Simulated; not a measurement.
**CH₅AlClNOSi: one molecule under many settings**

Aim: run CH₅AlClNOSi under a spread of inputs, and see what each costs and gives.

Method: the settings change from run to run; program: unnamed code, Gaussian basis.

### Step 1. The geometry

The geometry comes from an earlier relaxation with PBE0-D4 in a triple-zeta def2 set; it is a stationary point, not always the lowest conformer.

SMILES `[SiH3][NH][Al]1[O][CH]1Cl`, 11 atoms, charge 0, spin multiplicity 1.

Atoms are counted from 1 here; the program's logs count them from 0.

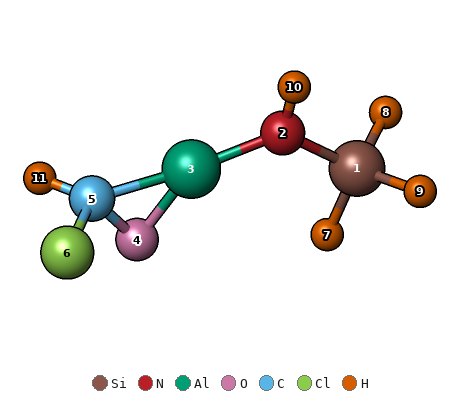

The geometry (silicon brown, nitrogen red, aluminium teal, oxygen pink, carbon blue, chlorine green, hydrogen orange); atoms are numbered from 1 in the order of the file.

### Step 2. B2PLYP/def2-TZVPP

Set apart from the defaults: multiplicity 3.

in.yaml

```yaml
crystal:
  periodic: [false, false, false]
  atoms:
    - {symbol: Si, position_ang: [1.125448, -1.989443, -0.215628]}
    - {symbol: N, position_ang: [1.158881, -0.276710, 0.074748]}
    - {symbol: Al, position_ang: [-0.204486, 0.830875, 0.010466]}
    - {symbol: O, position_ang: [-1.884757, 0.860548, -0.316993]}
    - {symbol: C, position_ang: [-1.492879, 2.194537, 0.081487]}
    - {symbol: Cl, position_ang: [-2.220351, 2.707029, 1.630604]}
    - {symbol: H, position_ang: [-0.282568, -2.321390, -0.549315]}
    - {symbol: H, position_ang: [2.014181, -2.366367, -1.346225]}
    - {symbol: H, position_ang: [1.553541, -2.755361, 0.984180]}
    - {symbol: H, position_ang: [2.062696, 0.107417, 0.316632]}
    - {symbol: H, position_ang: [-1.764307, 2.951969, -0.649258]}
basis:
  gaussian: {orbitals: def2-TZVPP}
magnetization: {spin_polarized: true, initial_magnetization: 2}
hamiltonian: {xc: {name: B2PLYP}}
```

Launch:

```console
$ dft run in.yaml --threads 4 --pin off --events-out ev --progress --plain --max-ram 10444MiB
```

Standard output:

```text
Functional definition: B2PLYP
  name "B2PLYP"
  cite "Grimme, J. Chem. Phys. 124, 034108 (2006) doi:10.1063/1.2148954"
  cite "Becke, Phys. Rev. A 38, 3098 (1988) doi:10.1103/PhysRevA.38.3098"
  cite "Lee, Yang & Parr, Phys. Rev. B 37, 785 (1988) doi:10.1103/PhysRevB.37.785"
  parameter a = 0.53
  parameter c = 0.27
  exchange = (1 - a)*b88_x + a*exact_x
  correlation = (1 - c)*lyp_c + c*(mp2_os + mp2_ss)
1719 factors; integrals over basis functions are off by at most 1.3e-3 eV
mean field evaluation 1: about -31620.1854 eV, gradient 5.0e1 eV
mean field evaluation 2: about -31620.3912 eV, gradient 5.0e1 eV
mean field evaluation 4: about -31630.3951 eV, gradient 9.0e0 eV
mean field evaluation 8: about -31630.8845 eV, gradient 1.4e0 eV
mean field evaluation 16: about -31630.9421 eV, gradient 1.6e-2 eV
mean field evaluation 32: about -31630.9421 eV, gradient 3.0e-5 eV
mean field -31630.94209922 eV, -1162.4156819236 hartree, gradient 5.5e-6 eV, S^2 2.011607; 3 other end points of the search recorded, 0 dependent functions left out
18 core orbitals not correlated: weight in the atoms' cores, before any rotation towards them, 1.000 or more for the frozen orbitals, at most 0.000 for the correlated occupied ones
reference -31630.94230356 eV, -1162.4156894330 hartree; 18, 16 occupied and 253, 255 virtual orbitals, 1719 factors
second order -32.83589754 eV of doubles, -0.00000000 eV of singles
Total energy: -31639.80799589 eV, -1162.7414976169 hartree
```

Wall time 11 s (4 threads of Intel Xeon 6975P-C, shared host); peak memory 1.2 GiB.

⟨S²⟩ 2.012.

### Step 3. CAM-B3LYP/aug-cc-pVDZ

Options: atoms shaken by 0.08 Å.

in.yaml

```yaml
crystal:
  periodic: [false, false, false]
  atoms:
    - {symbol: Si, position_ang: [1.117255, -1.851835, -0.195502]}
    - {symbol: N, position_ang: [1.128565, -0.359749, 0.153682]}
    - {symbol: Al, position_ang: [-0.113346, 0.876831, 0.032983]}
    - {symbol: O, position_ang: [-1.912902, 0.941874, -0.274174]}
    - {symbol: C, position_ang: [-1.561855, 2.101761, 0.167074]}
    - {symbol: Cl, position_ang: [-2.043453, 2.692294, 1.702175]}
    - {symbol: H, position_ang: [-0.105384, -2.224203, -0.489457]}
    - {symbol: H, position_ang: [2.112517, -2.414765, -1.263625]}
    - {symbol: H, position_ang: [1.469069, -2.650633, 1.021851]}
    - {symbol: H, position_ang: [2.068844, 0.024691, 0.367091]}
    - {symbol: H, position_ang: [-1.761570, 2.871896, -0.641959]}
basis:
  gaussian: {orbitals: aug-cc-pVDZ}
hamiltonian: {xc: {name: CAM-B3LYP}}
output: {forces: true}
```

The command is unchanged.

Standard output:

```text
Functional definition: CAM-B3LYP
  name "CAM-B3LYP"
  cite "Yanai, Tew & Handy, Chem. Phys. Lett. 393, 51 (2004) doi:10.1016/j.cplett.2004.06.011"
  cite "Iikura, Tsuneda, Yanai & Hirao, J. Chem. Phys. 115, 3540 (2001) doi:10.1063/1.1383587"
  cite "Becke, Phys. Rev. A 38, 3098 (1988) doi:10.1103/PhysRevA.38.3098"
  cite "Lee, Yang & Parr, Phys. Rev. B 37, 785 (1988) doi:10.1103/PhysRevB.37.785"
  cite "Vosko, Wilk & Nusair, Can. J. Phys. 58, 1200 (1980) doi:10.1139/p80-159"
  parameter alpha = 0.19
  parameter beta = 0.46
  parameter omega = 0.33/bohr
  parameter ac = 0.81
  # Exact exchange under (alpha + beta erf(omega r))/r, Becke's under what is left of 1/r.
  exchange = (1 - alpha - beta)*b88_x + beta*b88_x_sr(omega) + alpha*exact_x + beta*exact_x_lr(omega)
  correlation = (1 - ac)*vwn5_c + ac*lyp_c
1923 factors; integrals over basis functions are off by at most 8.4e-4 eV
835 factors; integrals over basis functions are off by at most 1.3e-5 eV
mean field evaluation 1: about -31636.5105 eV, gradient 8.3e1 eV
mean field evaluation 2: about -31614.1781 eV, gradient 1.3e2 eV
mean field evaluation 4: about -31650.1984 eV, gradient 9.6e0 eV
mean field evaluation 8: about -31650.3933 eV, gradient 5.7e-1 eV
mean field evaluation 16: about -31650.3942 eV, gradient 4.2e-4 eV
mean field -31650.39418583 eV, -1163.1305329216 hartree, gradient 4.9e-5 eV, S^2 0.000000; 0 other end points of the search recorded, 0 dependent functions left out
the calculation of the forces begins
reference -31650.39439223 eV, -1163.1305405066 hartree; 35, 35 occupied and 160, 160 virtual orbitals, 1923 factors
Total energy: -31650.39439223 eV, -1163.1305405066 hartree
Atom 0 at     1.117255    -1.851835    -0.195502 Å, force     4.518591    -9.187336    -0.930084 eV/Å
Atom 1 at     1.128565    -0.359749     0.153682 Å, force     1.716795     9.211398     1.665644 eV/Å
Atom 2 at    -0.113346     0.876831     0.032983 Å, force    -1.140144     0.712143    -0.097232 eV/Å
Atom 3 at    -1.912902     0.941874    -0.274174 Å, force    -0.778189    -5.467297    -0.685721 eV/Å
Atom 4 at    -1.561855     2.101761     0.167074 Å, force     2.345671     4.941110    -2.289549 eV/Å
Atom 5 at    -2.043453     2.692294     1.702175 Å, force    -1.100111     0.600837     1.928792 eV/Å
Atom 6 at    -0.105384    -2.224203    -0.489457 Å, force    -4.465721    -1.265954    -1.370681 eV/Å
Atom 7 at     2.112517    -2.414765    -1.263625 Å, force    -0.608664     0.695335     0.475405 eV/Å
Atom 8 at     1.469069    -2.650633     1.021851 Å, force     0.170801    -0.144974     0.062456 eV/Å
Atom 9 at     2.068844     0.024691     0.367091 Å, force    -0.848978    -0.103462    -0.021152 eV/Å
Atom 10 at    -1.761570     2.871896    -0.641959 Å, force     0.189948     0.008202     1.262121 eV/Å
Dipole moment:     0.796845     0.055284    -0.241031 e Å
```

Wall time 3.8 s (4 threads of Intel Xeon 6975P-C, shared host); peak memory 0.92 GiB.

Largest force 10.281 eV/Å, dipole 4.01 D.

### Step 4. wB97X/aug-cc-pVTZ

This run has coordinates scaled by 0.92.

in.yaml

```yaml
crystal:
  periodic: [false, false, false]
  atoms:
    - {symbol: Si, position_ang: [1.035412, -1.830288, -0.198378]}
    - {symbol: N, position_ang: [1.066171, -0.254573, 0.068769]}
    - {symbol: Al, position_ang: [-0.188127, 0.764405, 0.009629]}
    - {symbol: O, position_ang: [-1.733976, 0.791704, -0.291634]}
    - {symbol: C, position_ang: [-1.373449, 2.018974, 0.074968]}
    - {symbol: Cl, position_ang: [-2.042723, 2.490467, 1.500156]}
    - {symbol: H, position_ang: [-0.259962, -2.135679, -0.505370]}
    - {symbol: H, position_ang: [1.853046, -2.177058, -1.238527]}
    - {symbol: H, position_ang: [1.429258, -2.534932, 0.905446]}
    - {symbol: H, position_ang: [1.897681, 0.098824, 0.291302]}
    - {symbol: H, position_ang: [-1.623162, 2.715811, -0.597318]}
basis:
  gaussian: {orbitals: aug-cc-pVTZ}
hamiltonian: {xc: {name: wB97X}}
output: {forces: true}
```

The command is unchanged.

Standard output:

```text
Functional definition: wB97X
  name "wB97X"
  cite "Chai & Head-Gordon, J. Chem. Phys. 128, 084106 (2008) doi:10.1063/1.2834918"
  cite "Becke, J. Chem. Phys. 107, 8554 (1997) doi:10.1063/1.475007"
  parameter omega = 0.3/bohr
  parameter cx = 0.157706
  parameter cx1 = 0.726479
  parameter cx2 = 1.04760
  parameter cx3 = -5.70635
  parameter cx4 = 13.2794
  parameter css1 = -4.33879
  parameter css2 = 18.2308
  parameter css3 = -31.7430
  parameter css4 = 17.2901
  parameter cos1 = 2.37031
  parameter cos2 = -11.3995
  parameter cos3 = 6.58405
  parameter cos4 = -3.78132
  # The coefficients of nought are those of the uniform gas.
  exchange = spin_sum(e_x_unif_sr(omega)*poly(b97_u_x, 1 - cx, cx1, cx2, cx3, cx4)) + cx*exact_x_sr(omega)
      + exact_x_lr(omega)
  correlation = spin_sum(e_c_pw_same_spin*poly(b97_u_same, 1, css1, css2, css3, css4))
      + integral(e_c_pw_opposite_spin*poly(b97_u_opposite, 1, cos1, cos2, cos3, cos4))
1983 factors; their error is unknown
651 factors; integrals over basis functions are off by at most 3.9e-5 eV
mean field evaluation 1: about -31640.4111 eV, gradient 8.2e1 eV
mean field evaluation 2: about -31638.7506 eV, gradient 8.8e1 eV
mean field evaluation 4: about -31652.2216 eV, gradient 4.8e0 eV
mean field evaluation 8: about -31652.2636 eV, gradient 8.7e-2 eV
mean field evaluation 16: about -31652.2869 eV, gradient 1.3e-4 eV
mean field -31652.28691382 eV, -1163.2000893924 hartree, gradient 6.7e-5 eV, S^2 0.000000; 0 other end points of the search recorded, 0 dependent functions left out
the calculation of the forces begins
reference -31652.28685301 eV, -1163.2000871575 hartree; 35, 35 occupied and 368, 368 virtual orbitals, 1983 factors
Total energy: -31652.28685301 eV, -1163.2000871575 hartree
Atom 0 at     1.035412    -1.830288    -0.198378 Å, force     0.157103    -2.558292    -0.390561 eV/Å
Atom 1 at     1.066171    -0.254573     0.068769 Å, force     0.222246     0.410071     0.066140 eV/Å
Atom 2 at    -0.188127     0.764405     0.009629 Å, force     3.080711     0.625843     0.416473 eV/Å
Atom 3 at    -1.733976     0.791704    -0.291634 Å, force    -5.817337    -4.374289    -2.345006 eV/Å
Atom 4 at    -1.373449     2.018974     0.074968 Å, force     1.027233     3.074530     0.293804 eV/Å
Atom 5 at    -2.042723     2.490467     1.500156 Å, force    -1.857777     1.516170     4.148179 eV/Å
Atom 6 at    -0.259962    -2.135679    -0.505370 Å, force    -2.747704    -0.774957    -0.674537 eV/Å
Atom 7 at     1.853046    -2.177058    -1.238527 Å, force     1.696473    -0.828854    -2.193538 eV/Å
Atom 8 at     1.429258    -2.534932     0.905446 Å, force     0.813872    -1.577172     2.288164 eV/Å
Atom 9 at     1.897681     0.098824     0.291302 Å, force     4.172691     1.784360     1.112537 eV/Å
Atom 10 at    -1.623162     2.715811    -0.597318 Å, force    -0.747511     2.702590    -2.721654 eV/Å
Dipole moment:     0.873223    -0.173652    -0.174587 e Å
```

Wall time 16 s (4 threads of Intel Xeon 6975P-C, shared host); peak memory 2.8 GiB.

Largest force 7.647 eV/Å, dipole 4.36 D.

### Step 5. wB97X-V/def2-SVP

This run has atoms shaken by 0.15 Å.

in.yaml

```yaml
crystal:
  periodic: [false, false, false]
  atoms:
    - {symbol: Si, position_ang: [1.294412, -1.889128, -0.069819]}
    - {symbol: N, position_ang: [1.247610, -0.270682, 0.136594]}
    - {symbol: Al, position_ang: [-0.282948, 1.088203, -0.160987]}
    - {symbol: O, position_ang: [-2.233421, 0.602680, -0.266221]}
    - {symbol: C, position_ang: [-1.445322, 2.058460, -0.106089]}
    - {symbol: Cl, position_ang: [-2.078761, 2.649451, 1.374524]}
    - {symbol: H, position_ang: [-0.346698, -2.567566, -0.521870]}
    - {symbol: H, position_ang: [1.981902, -2.279508, -1.415529]}
    - {symbol: H, position_ang: [1.436219, -2.600683, 0.979054]}
    - {symbol: H, position_ang: [1.917911, 0.235403, 0.548257]}
    - {symbol: H, position_ang: [-1.628287, 2.833538, -0.757549]}
basis:
  gaussian: {orbitals: def2-SVP}
hamiltonian: {xc: {name: wB97X-V}}
output: {forces: true}
```

Launched as before.

Standard output:

```text
Functional definition: wB97X-V
  name "wB97X-V"
  cite "Mardirossian & Head-Gordon, Phys. Chem. Chem. Phys. 16, 9904 (2014) doi:10.1039/C3CP54374A"
  cite "Becke, J. Chem. Phys. 107, 8554 (1997) doi:10.1063/1.475007"
  cite "Vydrov & Van Voorhis, J. Chem. Phys. 133, 244103 (2010) doi:10.1063/1.3521275"
  parameter omega = 0.3/bohr
  parameter cx = 0.167
  parameter cx1 = 0.603
  parameter cx2 = 1.194
  parameter css0 = 0.556
  parameter css1 = -0.257
  parameter cos0 = 1.219
  parameter cos1 = -1.850
  parameter b = 6.0
  parameter c = 0.01
  exchange = spin_sum(e_x_unif_sr(omega)*poly(b97_u_x, 1 - cx, cx1, cx2)) + cx*exact_x_sr(omega) + exact_x_lr(omega)
  correlation = spin_sum(e_c_pw_same_spin*poly(b97_u_same, css0, css1))
      + integral(e_c_pw_opposite_spin*poly(b97_u_opposite, cos0, cos1)) + vv10(b, c)
1155 factors; integrals over basis functions are off by at most 1.1e-3 eV
350 factors; integrals over basis functions are off by at most 9.3e-6 eV
mean field evaluation 1: about -31619.6237 eV, gradient 6.4e1 eV
mean field evaluation 2: about -31606.7823 eV, gradient 1.0e2 eV
mean field evaluation 4: about -31628.2552 eV, gradient 5.8e0 eV
mean field evaluation 8: about -31628.4583 eV, gradient 3.3e-1 eV
mean field evaluation 16: about -31628.4597 eV, gradient 5.3e-4 eV
mean field -31628.45966166 eV, -1162.3244540260 hartree, gradient 5.2e-5 eV, S^2 0.000000; 0 other end points of the search recorded, 0 dependent functions left out
the calculation of the forces begins
reference -31628.45965955 eV, -1162.3244539487 hartree; 35, 35 occupied and 86, 86 virtual orbitals, 1155 factors
Total energy: -31628.45965955 eV, -1162.3244539487 hartree
Atom 0 at     1.294412    -1.889128    -0.069819 Å, force    -4.115887    -1.403852    -7.761132 eV/Å
Atom 1 at     1.247610    -0.270682     0.136594 Å, force    -6.174322     4.109912    -1.938379 eV/Å
Atom 2 at    -0.282948     1.088203    -0.160987 Å, force    11.566708   -16.223837    -0.099611 eV/Å
Atom 3 at    -2.233421     0.602680    -0.266221 Å, force     5.671204     3.537713    -0.646993 eV/Å
Atom 4 at    -1.445322     2.058460    -0.106089 Å, force   -13.661371     7.097171     1.810003 eV/Å
Atom 5 at    -2.078761     2.649451     1.374524 Å, force    -0.212414     1.020959     1.909689 eV/Å
Atom 6 at    -0.346698    -2.567566    -0.521870 Å, force     2.424303     1.405211     0.699617 eV/Å
Atom 7 at     1.981902    -2.279508    -1.415529 Å, force     0.126896     0.056635     1.235107 eV/Å
Atom 8 at     1.436219    -2.600683     0.979054 Å, force     1.576669    -3.428672     5.153868 eV/Å
Atom 9 at     1.917911     0.235403     0.548257 Å, force     3.894725     2.221221     2.164076 eV/Å
Atom 10 at    -1.628287     2.833538    -0.757549 Å, force    -1.096510     1.607538    -2.526247 eV/Å
Dipole moment:     1.095326     0.727826    -0.010797 e Å
```

It took 3.4 s on 4 threads of Intel Xeon 6975P-C, shared host.

Largest force 19.925 eV/Å, dipole 6.32 D.

### Step 6. LC-wPBE/def2-mTZVP

in.yaml

```yaml
crystal:
  periodic: [false, false, false]
  atoms:
    - {symbol: Si, position_ang: [1.125448, -1.989443, -0.215628]}
    - {symbol: N, position_ang: [1.158881, -0.276710, 0.074748]}
    - {symbol: Al, position_ang: [-0.204486, 0.830875, 0.010466]}
    - {symbol: O, position_ang: [-1.884757, 0.860548, -0.316993]}
    - {symbol: C, position_ang: [-1.492879, 2.194537, 0.081487]}
    - {symbol: Cl, position_ang: [-2.220351, 2.707029, 1.630604]}
    - {symbol: H, position_ang: [-0.282568, -2.321390, -0.549315]}
    - {symbol: H, position_ang: [2.014181, -2.366367, -1.346225]}
    - {symbol: H, position_ang: [1.553541, -2.755361, 0.984180]}
    - {symbol: H, position_ang: [2.062696, 0.107417, 0.316632]}
    - {symbol: H, position_ang: [-1.764307, 2.951969, -0.649258]}
basis:
  gaussian: {orbitals: def2-mTZVP}
hamiltonian: {xc: {name: LC-wPBE}}
```

Launched as before.

Standard output:

```text
Functional definition: LC-wPBE
  name "LC-wPBE"
  cite "Vydrov & Scuseria, J. Chem. Phys. 125, 234109 (2006) doi:10.1063/1.2409292"
  cite "Heyd & Scuseria, J. Chem. Phys. 120, 7274 (2004) doi:10.1063/1.1668634"
  cite "Ernzerhof & Perdew, J. Chem. Phys. 109, 3313 (1998) doi:10.1063/1.476928"
  cite "Perdew, Burke & Ernzerhof, Phys. Rev. Lett. 77, 3865 (1996) doi:10.1103/PhysRevLett.77.3865"
  parent pbe
  parameter omega = 0.4/bohr
  exchange = pbe_x_sr(omega) + exact_x_lr(omega)
  correlation = pbe_c
1368 factors; their error is unknown
499 factors; integrals over basis functions are off by at most 1.7e-5 eV
mean field evaluation 1: about -31635.1075 eV, gradient 7.1e1 eV
mean field evaluation 2: about -31632.2052 eV, gradient 8.3e1 eV
mean field evaluation 4: about -31644.1211 eV, gradient 4.7e0 eV
mean field evaluation 8: about -31644.1697 eV, gradient 1.1e-1 eV
mean field evaluation 16: about -31644.1299 eV, gradient 2.7e-4 eV
mean field -31644.12991500 eV, -1162.9003252145 hartree, gradient 4.2e-5 eV, S^2 0.000000; 0 other end points of the search recorded, 0 dependent functions left out
reference -31644.12991501 eV, -1162.9003252149 hartree; 35, 35 occupied and 108, 108 virtual orbitals, 1368 factors
Total energy: -31644.12991501 eV, -1162.9003252149 hartree
```

Wall time 1 s (4 threads of Intel Xeon 6975P-C, shared host).

### Step 7. MP2/x2c-TZVPPall

Edit in.yaml of step 6 so:

```diff
@@ -15,3 +15,5 @@
 basis:
-  gaussian: {orbitals: def2-mTZVP}
-hamiltonian: {xc: {name: LC-wPBE}}
+  gaussian: {orbitals: x2c-TZVPPall}
+hamiltonian: {xc: {name: HF}}
+correlation: {method: mp2}
+output: {forces: true}
```

The command is unchanged.

Standard output:

```text
Functional definition: HF
  name "HF"
  cite "Fock, Z. Phys. 61, 126 (1930) doi:10.1007/BF01340294"
  parent pbe
  exchange = exact_x
  correlation = 0
1716 factors; integrals over basis functions are off by at most 1.3e-3 eV
mean field evaluation 1: about -31643.8747 eV, gradient 5.2e1 eV
mean field evaluation 2: about -31644.2098 eV, gradient 5.2e1 eV
mean field evaluation 4: about -31649.9898 eV, gradient 4.8e0 eV
mean field evaluation 8: about -31650.1098 eV, gradient 5.0e-1 eV
mean field evaluation 16: about -31650.1117 eV, gradient 1.5e-6 eV
mean field -31650.11174233 eV, -1163.1201533145 hartree, gradient 1.5e-6 eV, S^2 0.000000; 0 other end points of the search recorded, 0 dependent functions left out
18 core orbitals not correlated: weight in the atoms' cores, before any rotation towards them, 1.000 or more for the frozen orbitals, at most 0.000 for the correlated occupied ones
reference -31650.11174233 eV, -1163.1201533145 hartree; 17, 17 occupied and 254, 254 virtual orbitals, 1716 factors
second order -27.06498319 eV of doubles, -0.00000000 eV of singles
the calculation of the forces begins
Total energy: -31677.17672553 eV, -1164.1147731016 hartree
Relativity: scalar
Atom 0 at     1.125448    -1.989443    -0.215628 Å, force     0.031592    -0.371514    -0.054612 eV/Å
Atom 1 at     1.158881    -0.276710     0.074748 Å, force     0.155108    -0.014676     0.021606 eV/Å
Atom 2 at    -0.204486     0.830875     0.010466 Å, force     0.195646     0.007847     0.041156 eV/Å
Atom 3 at    -1.884757     0.860548    -0.316993 Å, force    -0.459569    -0.441630    -0.185972 eV/Å
Atom 4 at    -1.492879     2.194537     0.081487 Å, force     0.087320     0.729275     0.048857 eV/Å
Atom 5 at    -2.220351     2.707029     1.630604 Å, force    -0.030121    -0.016490     0.015179 eV/Å
Atom 6 at    -0.282568    -2.321390    -0.549315 Å, force     0.193256     0.059576     0.046497 eV/Å
Atom 7 at     2.014181    -2.366367    -1.346225 Å, force    -0.130058     0.054559     0.167663 eV/Å
Atom 8 at     1.553541    -2.755361     0.984180 Å, force    -0.060149     0.113134    -0.177889 eV/Å
Atom 9 at     2.062696     0.107417     0.316632 Å, force     0.012826    -0.003739     0.002909 eV/Å
Atom 10 at    -1.764307     2.951969    -0.649258 Å, force     0.004149    -0.116342     0.074608 eV/Å
Dipole moment:     0.931329    -0.221837    -0.189169 e Å
```

Wall time 7.5 s (4 threads of Intel Xeon 6975P-C, shared host); peak memory 0.93 GiB.

Largest force 0.736 eV/Å, dipole 4.69 D.

### Step 8. RPA/cc-pVDZ

Set apart from the defaults: atoms shaken by 0.03 Å, correlated electrons set to all.

in.yaml

```yaml
crystal:
  periodic: [false, false, false]
  atoms:
    - {symbol: Si, position_ang: [1.139417, -2.018859, -0.195796]}
    - {symbol: N, position_ang: [1.078442, -0.267216, 0.060423]}
    - {symbol: Al, position_ang: [-0.188546, 0.794427, -0.035898]}
    - {symbol: O, position_ang: [-1.872689, 0.893596, -0.289920]}
    - {symbol: C, position_ang: [-1.475895, 2.202961, 0.078976]}
    - {symbol: Cl, position_ang: [-2.216842, 2.723589, 1.624295]}
    - {symbol: H, position_ang: [-0.306166, -2.372349, -0.524610]}
    - {symbol: H, position_ang: [2.022879, -2.386312, -1.365462]}
    - {symbol: H, position_ang: [1.561094, -2.727730, 0.980309]}
    - {symbol: H, position_ang: [2.020197, 0.103993, 0.338741]}
    - {symbol: H, position_ang: [-1.725530, 2.972609, -0.686383]}
basis:
  gaussian: {orbitals: cc-pVDZ}
hamiltonian: {xc: {name: PBE}}
correlation: {method: rpa, electrons: all}
```

Same command.

Standard output:

```text
Functional definition: PBE
  name "PBE"
  cite "Perdew, Burke & Ernzerhof, Phys. Rev. Lett. 77, 3865 (1996) doi:10.1103/PhysRevLett.77.3865"
  parent pbe
  parameter kappa = 0.804
  parameter beta = 0.06672455060314922
  exchange = pbe_x(kappa = kappa, mu = beta*pi^2/3)
  correlation = pbe_c(beta = beta)
1171 factors; integrals over basis functions are off by at most 1.0e-3 eV
mean field evaluation 1: about -31617.7743 eV, gradient 8.8e1 eV
mean field evaluation 2: about -31617.7668 eV, gradient 8.8e1 eV
mean field evaluation 4: about -31628.3253 eV, gradient 5.4e1 eV
mean field evaluation 8: about -31634.5227 eV, gradient 9.6e-1 eV
mean field evaluation 16: about -31634.5229 eV, gradient 8.4e-4 eV
mean field -31634.52291293 eV, -1162.5472744003 hartree, gradient 6.6e-6 eV, S^2 0.000000; 1 other end points of the search recorded, 0 dependent functions left out
reference -31575.88131918 eV, -1160.3922355790 hartree; 35, 35 occupied and 86, 86 virtual orbitals, 1171 factors
Total energy: -31611.43554451 eV, -1161.6988292602 hartree
```

Wall time 1.7 s (4 threads of Intel Xeon 6975P-C, shared host).

(Part 1 of 2 ends here.)
